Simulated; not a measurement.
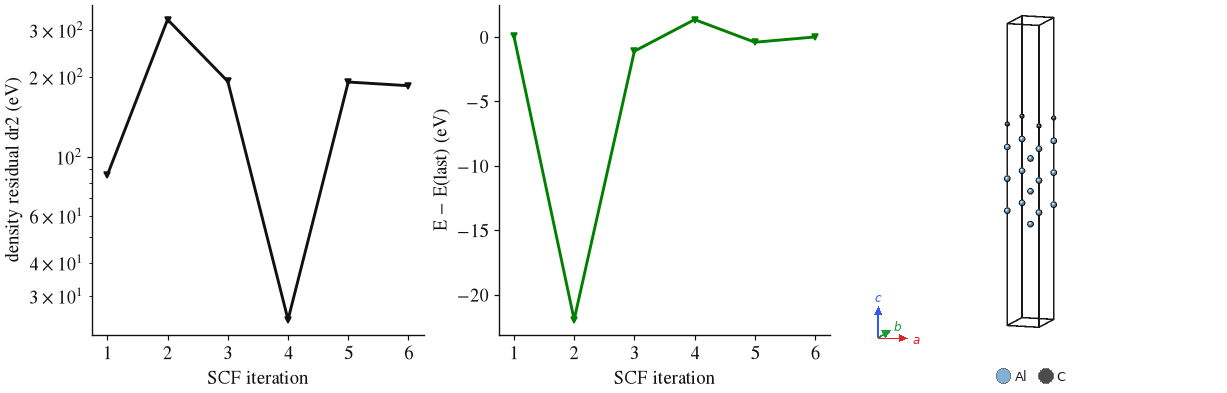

Beside the plot: the structure.

The plot shows the SCF iterations of a calculation: density residual dr2, Harris–Foulkes energy less its last value. The starting density is a sum of atomic densities corrected by a trained network.

Al6C (slab, 7 atoms in the cell), run with an electronic-structure code.

```
crystal:
  lattice:
    - [5.36573932, 0.0, 0.0]
    - [0.0, 7.58830132, 0.0]
    - [0.0, 0.0, 49.31914421]
  atoms:
    - { symbol: Al, position: [0.5, 0.5, 0.3256883733] }
    - { symbol: Al, position: [0.0, 0.0, 0.3800865123] }
    - { symbol: Al, position: [0.5, 0.5, 0.4344846513] }
    - { symbol: Al, position: [0.0, 0.0, 0.4863154513] }
    - { symbol: Al, position: [0.5, 0.5, 0.5431153423] }
    - { symbol: Al, position: [0.0, 0.0, 0.5914115853] }
    - { symbol: C, position: [0.0, 0.0, 0.6671255923] }
basis:
  ecutwfc: 420
kpoints:
  mp_grid: { grid: [10, 7, 1] }
hamiltonian:
  xc: pbesol
scf:
  occupations: { method: gaussian, width: 0.1 }
  max_iter: 100
output:
  forces: true
  eigenvalues: true
efield:
  axis: 3
  dipole_correction: true
  ramp_width: 0.04
```

Launched with:
```bash
dft run input.yaml --threads 1 --pin off --max-ram 2560MiB --backend cpu --events-out ev --progress --plain --runs-dir out
```

**Did the calculation converge?**

It was still iterating, at step 6, when the time limit ended it. The residual wanders between about 24 and 300 over the last 6 steps, with no lasting fall.

**What lies behind the failure?**

The input holds a fault, a lattice typed in bohr: crystal.lattice set to [[5.36573932, 0.0, 0.0], [0.0, 7.58830132, 0.0], [0.0, 0.0, 49.31914421]]. The plot doesn't show it to be the cause; the time allowed was short.

The run behind this (7 atoms in its input) was stopped at its time limit after 2.9 min of wall time on one thread of Intel Xeon at 2.5 GHz (Skylake/Cascade Lake), with a peak memory of 1.6 GiB. The host was shared, and the program was a development build.
